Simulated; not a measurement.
## CdPt: single-point calculation

- system: CdPt (2 atoms in the cell)
- method: DFT, PBEsol, plane waves, PAW, no spin polarisation

The structure derives from a Materials Project entry. Figures and captions count atoms from 1; the log counts them from 0 in places.

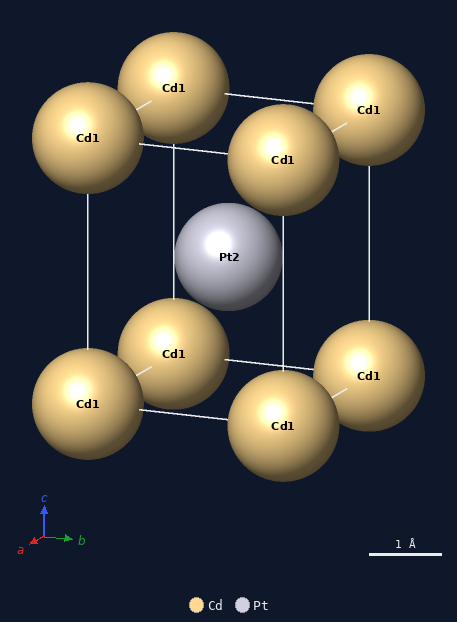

**Figure 1.** The structure (spheres-only view of the cell of the calculation, seen slightly off an axis; atoms are numbered from 1 in the order of the input). An atom can appear more than once, as a periodic image.

### Input
```yaml
crystal:
  lattice:
    - [2.9854569163, 0.0, 0.0]
    - [0.0, 2.9854569163, 0.0]
    - [0.0, 0.0, 3.8460541645]
  atoms:
    - { symbol: Cd, position: [0.0, 0.0, 0.0] }
    - { symbol: Pt, position: [0.5, 0.5, 0.5] }
basis:
  ecutwfc: 420
  ecutrho_ratio: 4
  xc_grid: 1
kpoints:
  mp_grid: { grid: [12, 12, 10] }
hamiltonian:
  xc: pbesol
scf:
  occupations: { method: gaussian, width: 0.05 }
  mixing: { algorithm: anderson, beta: 0.05 }
output:
  forces: true
  stress: true
```

Machine: 4 threads of Arm Neoverse V1, 24 GiB of memory available, shared host.

Command:
```bash
dft run input.yaml --threads 4 --pin off --max-ram 9216MiB --backend cpu --events-out ev --progress --plain --runs-dir out
```

### Output
```
Engine: dft, aarch64-unknown-linux-gnu
Pseudopotentials: kind: paw
Pseudopotential: Cd, paw, valence charge 20, recommended cutoff 420 eV (normal), Cd.paw
Pseudopotential: Pt, paw, valence charge 18, recommended cutoff 420 eV (normal), Pt.paw
Functional definition: PBEsol
  exchange = pbesol_x
  correlation = pbesol_c
Crystal: 2 atoms, lattice volume = 34.280 Å³
Basis set: ecut = 420 eV, 633 PW (Γ)
Bands: 23, of which v1, the nominal top of the filled ones, is band 19 counted from 1 (18 counted from 0)
Symmetry: 16 space group operations
Space group: P4/mmm (ITA 123), of the structure as read, at distance tolerance 3.2e-5 Å
k-points: 168 of 1440
Non-local potential: Cd, projectors of the file, l = 0: 3, l = 1: 2, l = 2: 2, l = 3: 1
Non-local potential: Pt, projectors of the file, l = 0: 3, l = 1: 2, l = 2: 2, l = 3: 1
PAW form: soft (Blöchl's): semilocal exchange-correlation on the pseudo side does not see the compensation charge
PAW frozen core: Cd, regenerated for the run's functional, and the local potential with it (the file was generated under x = pbe(κ = 0.804, μ = 0.2195149727645171), c = pbe(β = 0.06672455060314922))
PAW frozen core: Pt, regenerated for the run's functional, and the local potential with it (the file was generated under x = pbe(κ = 0.804, μ = 0.2195149727645171), c = pbe(β = 0.06672455060314922))
PAW one-centre angular grid: Cd, 590 points (default); XC on 64 Gauss nodes
PAW one-centre angular grid: Pt, 590 points (default); XC on 64 Gauss nodes
Initial density: superposition of atomic densities (neutral atoms: chi_scale 0, normalization atom), corrected by the library's trained network
Initial wavefunctions: pseudopotential atomic-orbital guess
Functional: x = pbesol(κ = 0.804, μ = 0.12345679012345678), c = pbesol(β = 0.046)
SCF iter   1: F=—  HF=-20568.540774 eV  |F-HF|=—  |Δ(HF+E_count)|=         —  Δρ=1.07e-2  dr2=5.05e-2  ethr=1.77e-3  ⟨swp⟩=5.8  Hψ=15272  notcnv=0
preconditioner: auto → Kerker (q_TF=auto, 2.776 Å⁻¹)  [metal: Δε(μ)=0.025 eV  Ē_g=11.723 eV  σ=0.050 eV  W_gap=0.28  n_scr=14 (ndim 8)  ℏωp=29.7 eV  f_vac=0.000  D(μ)=0.67/eV (n_scr^D=2)]
SCF iter   2: F=—  HF=-20568.540139 eV  |F-HF|=—  |Δ(HF+E_count)|=   6.36e-4  Δρ=9.96e-3  dr2=4.42e-2  ethr=1.33e-4  ⟨swp⟩=1.0  Hψ=5214  notcnv=0  κ⁻¹=1.0e0(r=1)
SCF iter   3: F=—  HF=-20568.529142 eV  |F-HF|=—  |Δ(HF+E_count)|=   1.10e-2  Δρ=2.52e-3  dr2=1.92e-3  ethr=1.16e-4  ⟨swp⟩=2.0  Hψ=5355  notcnv=0  κ⁻¹=3.6e-6(r=2)
SCF iter   4: F=—  HF=-20568.529153 eV  |F-HF|=—  |Δ(HF+E_count)|=   1.08e-5  Δρ=2.16e-3  dr2=1.63e-3  ethr=5.05e-6  ⟨swp⟩=1.0  Hψ=3835  notcnv=0  κ⁻¹=3.3e-6(r=3)
SCF iter   5: F=—  HF=-20568.528793 eV  |F-HF|=—  |Δ(HF+E_count)|=   3.60e-4  Δρ=6.37e-4  dr2=1.83e-4  ethr=4.28e-6  ⟨swp⟩=2.2  Hψ=5826  notcnv=0  κ⁻¹=7.3e-7(r=4)
SCF iter   6: F=—  HF=-20568.528762 eV  |F-HF|=—  |Δ(HF+E_count)|=   3.11e-5  Δρ=8.81e-4  dr2=1.48e-4  ethr=4.81e-7  ⟨swp⟩=2.0  Hψ=4688  notcnv=0  κ⁻¹=3.7e-7(r=5)
SCF iter   7: F=—  HF=-20568.528757 eV  |F-HF|=—  |Δ(HF+E_count)|=   4.25e-6  Δρ=3.47e-4  dr2=2.43e-5  ethr=3.88e-7  ⟨swp⟩=2.0  Hψ=6661  notcnv=0  κ⁻¹=1.0e-7(r=6)
SCF iter   8: F=—  HF=-20568.528761 eV  |F-HF|=—  |Δ(HF+E_count)|=   3.90e-6  Δρ=3.21e-4  dr2=1.69e-5  ethr=6.39e-8  ⟨swp⟩=1.0  Hψ=3836  notcnv=0  defer=1  κ⁻¹=9.8e-8(r=7)
SCF iter   9: F=—  HF=-20568.528756 eV  |F-HF|=—  |Δ(HF+E_count)|=   5.29e-6  Δρ=1.11e-4  dr2=1.67e-6  ethr=4.46e-8  ⟨swp⟩=2.0  Hψ=5974  notcnv=0  defer=1  κ⁻¹=1.8e-9(r=7)
SCF iter  10: F=—  HF=-20568.528756 eV  |F-HF|=—  |Δ(HF+E_count)|=   7.22e-8  Δρ=1.01e-4  dr2=1.37e-6  ethr=4.39e-9  ⟨swp⟩=1.0  Hψ=3835  notcnv=0  defer=1  κ⁻¹=1.2e-8(r=7)
SCF iter  11: F=—  HF=-20568.528756 eV  |F-HF|=—  |Δ(HF+E_count)|=   5.26e-9  Δρ=1.22e-4  dr2=2.18e-6  ethr=3.59e-9  ⟨swp⟩=1.0  Hψ=3840  notcnv=0  defer=1  κ⁻¹=4.6e-9(r=7)
SCF iter  12: F=—  HF=-20568.528757 eV  |F-HF|=—  |Δ(HF+E_count)|=   7.97e-7  Δρ=7.97e-5  dr2=1.18e-6  ethr=3.59e-9  ⟨swp⟩=2.0  Hψ=6860  notcnv=0  defer=1  κ⁻¹=3.1e-8(r=7)
SCF iter  13: F=—  HF=-20568.528756 eV  |F-HF|=—  |Δ(HF+E_count)|=   1.27e-7  Δρ=5.99e-5  dr2=5.19e-7  ethr=3.09e-9  ⟨swp⟩=1.0  Hψ=3835  notcnv=0  defer=1  κ⁻¹=3.0e-8(r=7)
SCF iter  14: F=-20568.528756 eV  HF=-20568.528756 eV  |F-HF|=1.59e-8  |Δ(HF+E_count)|=   1.22e-7  Δρ=2.94e-5  dr2=7.91e-8  ethr=2.63e-10  ⟨swp⟩=2.9  Hψ=14991  notcnv=0
SCF 1 converged in 14 iterations: F = -20568.528756 eV  dr2 = 7.91e-8
  greatest PAW one-centre occupation: 1.000 electrons in one spin orbital (limit 2), on the Cd atom at site 0 (counted from 0), in its partial waves of l = 0
```

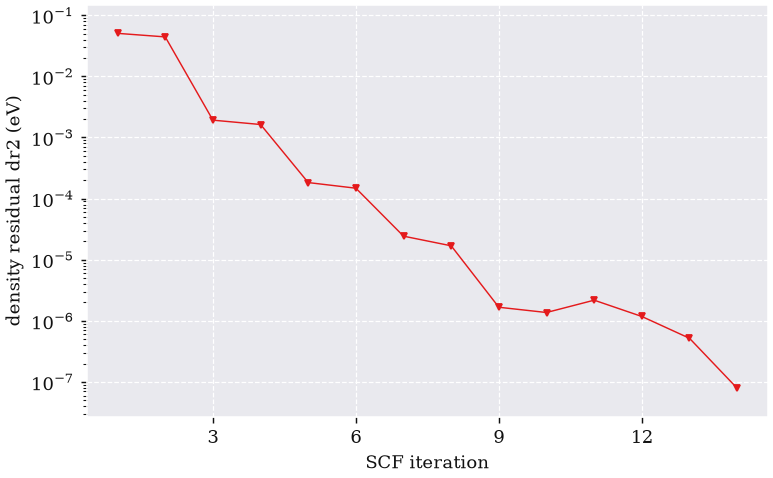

**Figure 2.** Convergence of the self-consistent field: density residual dr2 against the SCF iteration. The residual falls almost steadily, with no more than small rises.

```
SCF converged after 14 iterations
Stability not checked: this state was not tested for a lower state beside it, because the mixer in use, unlike msr1, does not test its closes by its own steps (another_mixer; see scf.mixing.algorithm and scf.lower_state_search)
Free energy (F): -20568.528756 eV
Harris-Foulkes:  -20568.528756 eV  (|F-HF|=1.59e-8)
Internal energy: -20568.527834 eV  (E = F + TS)
E sigma→0 (E₀):  -20568.528295 eV
Entropy (-TS):   -0.000923 eV (-0.461 meV/atom)
Fermi energy:    18.997035 eV
--- Per-component energies (eV) ---
  E_band       = -491.606844
  E_kinetic    = 1143.614616
  E_local      = -4189.123471  (includes V_loc(G=0)·N_el)
  E_nonlocal   = 239.539026
  E_hartree    = 1833.921038
  E_xc         = -436.422875
  E_vxc        = -524.297082  (∫ρ·V_xc dr)
  E_paw        = -13329.408351  (= ΣΔE_a)
  E_vpaw       = -829.174249  (= ΣTr[D̂ρ^β])
  E_aug_tail   = 0.000192  (compensation charges beyond the density's cutoff)
  E_ewald      = -5831.276950
  E_core_change = 0.628941  (= ΣΔE_core)
  E_smearing   = -0.000923  (= −TS)
  E_closure    = -0.000000  (closes the sum)
  Σ components = -20568.528756   (vs F -20568.528756, Δ=0.00e0)
--- Forces (eV/Å), atoms counted from 1 ---
  atom   1  Cd    -0.00000000     0.00000000     0.00000000
  atom   2  Pt     0.00000000     0.00000000     0.00000000
  max |Σ_I F_I| component: 1.38e-30 eV/Å
--- Stress (GPa, compression-positive) ---
       -4.916970       0.000000       0.000000
        0.000000      -4.916970       0.000000
        0.000000       0.000000      -4.290751
  P = ⅓ Tr σ = -4.7082 GPa (-47.082 kbar)
```

### Results in brief

```json
{"quantity": "outcome", "value": "converged"}
{"quantity": "space group (tolerance 0.01 Å)", "value": "P4/mmm (123)"}
{"quantity": "electrons treated", "value": "38"}
{"quantity": "free energy", "value": "−20568.5288 eV"}
{"quantity": "Fermi energy", "value": "18.997 eV"}
{"quantity": "pressure", "value": "−4.71 GPa"}
{"quantity": "largest force (length of the vector)", "value": "under 0.001 eV/Å"}
{"quantity": "wall time", "value": "2.7 s (CPU time 9.6 s)"}
{"quantity": "peak memory", "value": "0.39 GiB"}
```

### Notes

Settings chosen away from the usual ones: scf.mixing.algorithm = "anderson", scf.mixing.beta = 0.05, basis.xc_grid = 1. Spin–orbit coupling is left out, which matters for Pt.
